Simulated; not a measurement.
# Mg_i (4-fold void) (−1) in a 56-atom cell of MgSc2S4 (Fd-3m), part 2 of 2

Wanted: the geometry of Mg_i (4-fold void) at charge −1 in MgSc2S4 (Fd-3m), and the states that it brings. We take a cell of 56 host atoms with 1 Mg put in.

Plane-wave PAW DFT, PBEsol; relaxation and single points of a defect supercell at fixed charge in a uniform background.

So far: Starting point; Geometry, PBEsol.

## (2) Geometry, PBEsol (continued)

Level of this step: plane-wave PAW DFT, PBEsol; relaxation of all atoms of a defect supercell at fixed charge in a uniform background.

The steps of the relaxation:

| step | energy less that of the first step (eV) | largest force component (eV/Å) |
| --- | --- | --- |
| 1 | 0.0000 | 2.6605 |
| 2 | -1.8018 | 1.3648 |
| 3 | -2.3895 | 0.4195 |
| 4 | -2.5402 | 0.1933 |
| 5 | -2.5632 | 0.0557 |
| 6 | -2.5651 | 0.0103 |

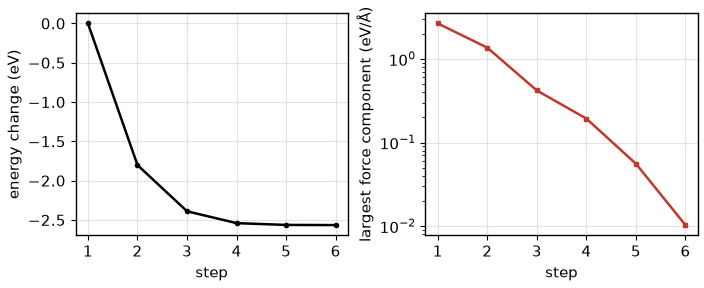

Energy and largest force along the relaxation.

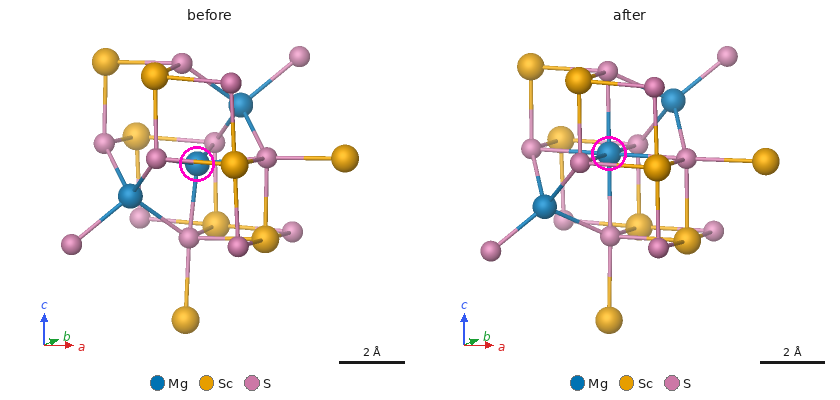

Before and after: the atoms that start within 5 Å of the centre. Mg57, which moves most, is ringed if it is among them.

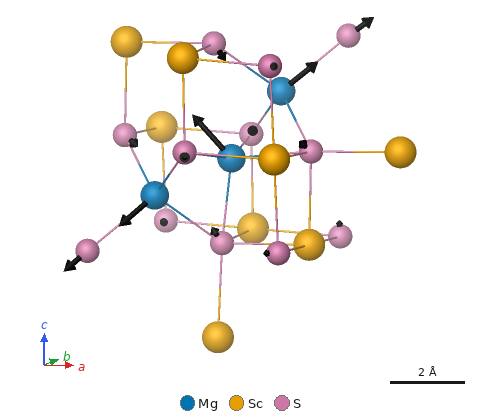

Displacements in the relaxation from the typed sites near the centre, exaggerated, the mean shift taken out; the longest in the cell stands for 0.54 Å.

The atoms that moved most (Å, from the sites as typed, ahead of the random displacement, the mean shift of all atoms taken out):

| atom | dx | dy | dz | length |
| --- | --- | --- | --- | --- |
| Mg57 | -0.384 | 0.000 | 0.384 | 0.543 |
| Mg5 | 0.249 | 0.249 | 0.241 | 0.426 |
| Mg1 | -0.237 | -0.248 | -0.252 | 0.425 |
| S41 | 0.164 | 0.141 | 0.140 | 0.257 |
| S32 | -0.147 | -0.140 | -0.155 | 0.256 |
| S37 | 0.058 | 0.058 | -0.117 | 0.143 |
| S35 | 0.113 | -0.059 | -0.064 | 0.142 |
| S46 | -0.043 | 0.115 | -0.061 | 0.137 |

The largest force component ends at 0.0103 eV/Å, within the tolerance of 0.02 eV/Å. The energy fell by 2.57 eV, counted from the randomly displaced start.

Neighbours of Mg57 at the end:

| atom | distance (Å) |
| --- | --- |
| S46 | 2.617 |
| S53 | 2.617 |
| S49 | 2.620 |
| S37 | 2.621 |
| S25 | 2.625 |
| S35 | 2.626 |
| Mg1 | 2.716 |
| Mg5 | 2.717 |

## (3) Single point

The relaxed structure is kept and the sampling changed to a 2×2×2 shifted mesh. This run also reports how far each state near the gap is spread, and the spin density at the nuclei.

The sampling is now a 2×2×2 shifted mesh.

The input, qm1_M1.point/input.yaml:

```yaml
crystal:
  checkpoint: "../qm1_M1.relax.run"
  host: checkpoint
total_charge: -1
basis:
  ecutwfc: 420
  xc_grid: 2
hamiltonian:
  xc: pbesol
kpoints:
  mp_grid: { grid: [2, 2, 2], shift: [0.5, 0.5, 0.5] }
magnetization:
  spin_polarized: true
  initial_magnetization: 1
  spin_locking: { lock_magnetization: hard }
scf:
  occupations: { method: fermi_dirac, width: 0.01 }
  max_iter: 80
output:
  forces: true
  eigenvalues: true
  charged_corrections:
    epsilon: 6.61
    static_epsilon: 15.67
    defect_position: [0.161988, 0.125, 0.088012]
  eigenstates: { localisation: true }
  populations: true
  efg: {}
checkpoint:
  read: "../qm1_M1.relax.run"
  write: "../qm1_M1.point.run"
  compress: false
  write_wavefunctions: false
  write_every: 100000
```

Started as:

```
dft run input.yaml --threads 4 --pin off --max-ram 14131MiB --backend cpu --events-out ev --progress --plain --runs-dir out
```

Numbers of over 12 decimals in the logs are rounded to 6 here.

Log:

```text
[...]
crystal.checkpoint: the structure is that of <dir>, a `relax` run, at its step 6: its result, under pbesol at a charge of -1 e; 57 atoms read, 0 with a starting moment; crystal.structure_sha256 for this input is
[...]
Crystal: 57 atoms, lattice volume = 1184.527 Å³
Basis set: ecut = 420 eV, 23031 PW (Γ), exchange–correlation on 144×144×144 points (8 copies of the dense FFT grid, shifted against one another)
Bands: 287, of which v1, the nominal top of the filled ones, is band 230 counted from 1 (229 counted from 0)
Symmetry: 1 space group operations
[...]
k-points: 4 of 8 (time reversal used)
[...]
Stability of the state it starts from, as read at its close in the collinear treatment: not read negative (Ritz values of 1 − χ₀K, real part plus size of imaginary part, from 0.85 to 1.1, by its mixing steps under no symmetry); [...]
Starting moments: Σ|m| = 1 μB on 57 of 57 sites; this step starts from the density that it was given
[...]
iter 1 solved again at ethr=1.90e-6 eV; its pass at ethr=3.10e-3 eV (dr2=8.73e-3 eV) is discarded
SCF iter   1: F=—  HF=-79400.461382 eV  |F-HF|=—  |Δ(HF+E_count)|=         —  Δρ=6.37e-4 (↑6.37e-4 ↓3.89e-4)  dr2=7.42e-3  dr2_m=1.46e-3  M=1.000 μB ∫|m|=1.095 μB  β_m=0.30  ethr=1.90e-6  ⟨swp⟩=5.0  Hψ=14966  notcnv=0
[...]
spin=Collinear: Kerker preconditioning applied to the charge; magnetization (m = ρ↑ − ρ↓) channel mixes plain (no charge-response kernel on spin).
SCF iter   2: F=—  HF=-79400.461880 eV  |F-HF|=—  |Δ(HF+E_count)|=   4.98e-4  Δρ=5.03e-4 (↑5.03e-4 ↓2.93e-4)  dr2=4.67e-3  dr2_m=9.07e-4  M=1.000 μB ∫|m|=1.094 μB  β_m=0.65  ethr=1.62e-6  ⟨swp⟩=1.0  Hψ=2296  notcnv=0
[...]
SCF iter  10: F=-79400.463902 eV  HF=-79400.463903 eV  |F-HF|=4.09e-8  |Δ(HF+E_count)|=   8.80e-9  Δρ=6.63e-7 (↑6.63e-7 ↓5.54e-7)  dr2=5.75e-8  dr2_m=1.86e-10  M=1.000 μB ∫|m|=1.094 μB  ethr=2.18e-11  ⟨swp⟩=5.1  Hψ=6530  notcnv=0
SCF 1 converged in 10 iterations: F = -79400.463902 eV  dr2 = 5.75e-8
[...]
SCF converged after 10 iterations
[...]
Magnetization: 1.0000 μB (230.0000 up, 229.0000 down)
Absolute magnetization: 1.0929 μB (∫|ρ↑−ρ↓|, with the PAW one-centre terms)
[...]
Per-site moments (μB) at R_I (Å): [(2.1129217470689237e-5, 0.936153), (3.0110410948950702e-5, 0.996770), (-0.000174322, 0.997453), [... 54 left out ...]
Free energy (F): -79400.463902 eV
[...]
Internal energy: -79400.454220 eV  (E = F + TS)
E sigma→0 (E₀):  -79400.459061 eV
Entropy (-TS):   -0.009683 eV (-0.170 meV/atom)
Fermi energy:    8.085807 (↑ 8.086100, ↓ 8.043420) eV
[...]
--- Forces (eV/Å), atoms counted from 1 ---
  atom   1  Mg    -0.00735335    -0.01116404    -0.01169114
  atom   2  Mg     0.01010512    -0.00131349     0.00113649
  [... 2 atoms left out ...]
  atom   5  Mg     0.00675146     0.00813177     0.00662871
  [... 11 atoms left out ...]
  atom  17  Sc     0.00574453     0.00627111    -0.00391296
  [... 7 atoms left out ...]
  atom  25  S     -0.02794957     0.01662574     0.01619315
  [... 9 atoms left out ...]
  atom  35  S      0.03153552    -0.01694019    -0.01915565
  [... 1 atom left out ...]
  atom  37  S      0.03005070     0.02155236    -0.01984478
  [... 8 atoms left out ...]
  atom  46  S     -0.03711926     0.01256951    -0.02878497
  [... 2 atoms left out ...]
  atom  49  S     -0.03362141    -0.02651537     0.02158497
  [... 3 atoms left out ...]
  atom  53  S      0.03303188    -0.01414759     0.02831867
  [... 3 atoms left out ...]
  atom  57  Mg     0.00032839     0.00071938     0.00079433
  max |Σ_I F_I| component: 9.21e-7 eV/Å
--- PAW observables at the nuclei: V_zz in 10²¹ V/m², potentials from the cell's mean, atoms counted from 1 ---
  atom   1  Mg V_zz =    -2.367917   η = 0.0050   by run symmetry: allowed
            electrostatic potential = -1100.704275 V   contact ρ = 7764.267087 e/Å³   contact ρ_s (e/Å³): all electrons -0.007008, valence -0.006927
  [... 6 lines on atoms farther from the defect left out ...]
  atom   5  Mg V_zz =    -2.371410   η = 0.0041   by run symmetry: allowed
[...]
atom  17  Sc V_zz =    -0.529155   η = 0.3942   by run symmetry: allowed
[...]
atom  25  S  V_zz =    +3.608544   η = 0.7755   by run symmetry: allowed
[...]
atom  35  S  V_zz =    +3.598715   η = 0.7746   by run symmetry: allowed
[...]
atom  37  S  V_zz =    +3.626396   η = 0.7849   by run symmetry: allowed
[...]
atom  46  S  V_zz =    +3.651117   η = 0.7864   by run symmetry: allowed
[...]
atom  49  S  V_zz =    +3.628174   η = 0.7805   by run symmetry: allowed
[...]
atom  53  S  V_zz =    +3.649168   η = 0.7898   by run symmetry: allowed
[...]
atom  57  Mg V_zz =    +0.043073   η = 0.8850   by run symmetry: allowed
[...]
--- Charged-cell corrections in eV (Makov–Payne, q = -1.000 e, ε = 6.610 of the electrons, 15.670 with the ions) ---
[...]
E_corr1          = +0.292086  (monopole, q²α_M/2εL)
  F Makov-Payne    = n/a  (the rows are of the electrons' constant alone; dft place-levels tells what screens the charge)
[...]
--- Band table (eV; the first three rows and the last of 8) ---
[...]
[... further k-points left out ...]
--- Löwdin populations: 57 sites ---
  site symbol       q [e]    m [muB]
     0     Mg      8.5859    -0.0002
     1     Mg      8.5835     0.0000
  [... 2 atoms left out ...]
     4     Mg      8.5859    -0.0002
  [... 11 atoms left out ...]
    16     Sc     10.2581     0.0642
  [... 7 atoms left out ...]
    24      S      6.7979    -0.0011
  [... 9 atoms left out ...]
    34      S      6.7977    -0.0011
  [... 1 atom left out ...]
    36      S      6.7983    -0.0015
  [... 8 atoms left out ...]
    45      S      6.7984    -0.0017
  [... 2 atoms left out ...]
    48      S      6.7979    -0.0015
  [... 3 atoms left out ...]
    52      S      6.7983    -0.0017
  [... 3 atoms left out ...]
    56     Mg      8.5779     0.0005
  spilling = 0.005640 (of n_electrons = 459.000000)
```

Wall time 2.7 min (4 threads of Intel Xeon Platinum 8375C at 2.90GHz (Ice Lake), shared host); peak memory 6.4 GiB.

The column dr2 measures how far the density is from self-consistency, as an energy; F and HF (Harris–Foulkes) agree once it is small.

Under PBEsol at a 2×2×2 shifted mesh the largest force component on this structure is 0.04 eV/Å.

From eigenstates.tsv, first k-point; energies on the run's zero. The participation number counts the atoms that a state is spread over, of 57; bands count from 0.

| spin | band | energy (eV) | occupation | participation | largest share on | share |
| --- | --- | --- | --- | --- | --- | --- |
| down | 223 | 5.576 | 1.00 | 29.7 | S32 | 0.07 |
| down | 224 | 5.578 | 1.00 | 29.3 | S32 | 0.07 |
| down | 225 | 5.684 | 1.00 | 32.5 | S43 | 0.05 |
| down | 226 | 5.944 | 1.00 | 36.3 | S32 | 0.04 |
| down | 227 | 5.946 | 1.00 | 36.3 | S41 | 0.04 |
| down | 228 | 7.921 | 1.00 | 33.2 | Sc11 | 0.06 |
| down | 229 | 8.149 | 0.00 | 30.1 | Sc17 | 0.05 |
| down | 230 | 8.153 | 0.00 | 30.2 | Sc19 | 0.05 |
| down | 231 | 8.294 | 0.00 | 31.4 | Sc17 | 0.06 |
| down | 232 | 8.295 | 0.00 | 31.6 | Sc21 | 0.06 |
| down | 233 | 8.394 | 0.00 | 32.4 | Sc12 | 0.06 |
| up | 224 | 5.573 | 1.00 | 29.4 | S32 | 0.07 |
| up | 225 | 5.679 | 1.00 | 32.5 | S43 | 0.05 |
| up | 226 | 5.939 | 1.00 | 36.4 | S32 | 0.04 |
| up | 227 | 5.943 | 1.00 | 36.3 | S41 | 0.04 |
| up | 228 | 7.895 | 1.00 | 32.6 | Sc11 | 0.06 |
| up | 229 | 8.085 | 0.52 | 29.7 | Sc10 | 0.05 |
| up | 230 | 8.111 | 0.08 | 29.7 | Sc11 | 0.06 |
| up | 231 | 8.254 | 0.00 | 31.2 | Sc19 | 0.06 |
| up | 232 | 8.260 | 0.00 | 31.4 | Sc22 | 0.06 |
| up | 233 | 8.359 | 0.00 | 32.6 | Sc12 | 0.06 |
| up | 234 | 8.555 | 0.00 | 28.0 | Sc12 | 0.07 |

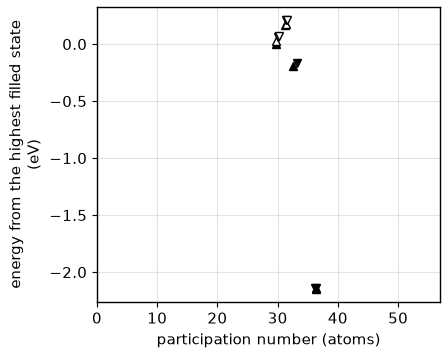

States next to the filling edge at the first k-point: energy against spread. Filled marks are occupied, open marks empty; triangles up and down are the spins.

Löwdin populations of the atoms near the centre, and their excess over far atoms of the same element, which can also hold differences between inequivalent host sites (the log counts sites from 0):

| atom | distance from the centre (Å) | electrons | excess |
| --- | --- | --- | --- |
| Mg57 | 0.55 | 8.578 | -0.006 |
| S49 | 2.26 | 6.798 | 0.082 |
| S25 | 2.27 | 6.798 | 0.082 |
| S46 | 2.67 | 6.798 | 0.082 |
| S53 | 2.68 | 6.798 | 0.082 |
| Mg1 | 2.77 | 8.586 | 0.002 |
| Mg5 | 2.77 | 8.586 | 0.002 |
| S37 | 3.04 | 6.798 | 0.082 |

The largest moments in the atoms' spheres: Sc10 0.06, Sc9 0.05, Sc11 0.04, Sc21 0.04, Sc22 0.04, Sc15 0.04 μB.

Isotropic hyperfine couplings from the contact spin densities (Fermi contact term with core polarisation, no dipolar part), the largest:

| atom | isotope | distance from the centre (Å) | contact spin density (e/Å³) | A (MHz) |
| --- | --- | --- | --- | --- |
| Sc10 | 45Sc | 5.32 | -0.0390 | -6.3 |
| Sc9 | 45Sc | 4.92 | -0.0348 | -5.6 |
| Sc11 | 45Sc | 4.92 | -0.0280 | -4.5 |
| Sc21 | 45Sc | 3.50 | -0.0222 | -3.6 |
| Sc22 | 45Sc | 4.04 | -0.0221 | -3.6 |
| Sc14 | 45Sc | 3.49 | -0.0200 | -3.2 |
| Sc15 | 45Sc | 4.04 | -0.0199 | -3.2 |
| Sc20 | 45Sc | 6.43 | -0.0192 | -3.1 |
| Sc18 | 45Sc | 6.43 | -0.0192 | -3.1 |
| Sc13 | 45Sc | 5.94 | -0.0179 | -2.9 |

## (4) Results

| Property | Result |
| --- | --- |
| charge | −1 |
| total moment | 1.00 μB, locked in the input |
| energy gained in the first finished relaxation of this state as set up | 2.57 eV, from the start as set up |
| largest displacement from the places given at the start | 0.54 Å |
| neighbours of Mg57 | S 2.62, S 2.62, S 2.62, S 2.62, S 2.62, S 2.63 Å |
| states at the filling edge | filled in part |

In words: At charge −1 the cell relaxes by 2.57 eV from its start (a figure that depends in part on that start) in its first finished relaxation; after the last one (PBEsol) atoms stand up to 0.54 Å from the places given at the start. The energy fell by 2.565 eV from the randomly displaced start; against the sites as typed, Mg57 ends farthest off, by 0.54 Å, once the mean shift is taken out. Under PBEsol at a 2×2×2 shifted mesh, some levels at the filling edge are filled in part, under a smearing of 0.01 eV. Under PBEsol the spin or a carrier reads as spread out; as far as it is, those hyperfine couplings shrink as the cell grows and aren't those of a centre alone. Limits: PBEsol makes the gap too small and tends to spread out bound carriers.

[Logs are printed without paths, hosts, clocks, repeated set-up lines and the standing remarks that a program may print on its own settings, such as how far it seeks lower states.]

[Hosts, paths, dates, database ids (printed as entryN), source tags and the programs' standing remarks are cut or masked in the printed files.]

[A defect's name tells the site on which it was built; relaxed atoms can leave that site.]

[For some hosts the program warned that the k-mesh of the response run may be too coarse for force constants and the static dielectric constant; such warnings are not shown here.]
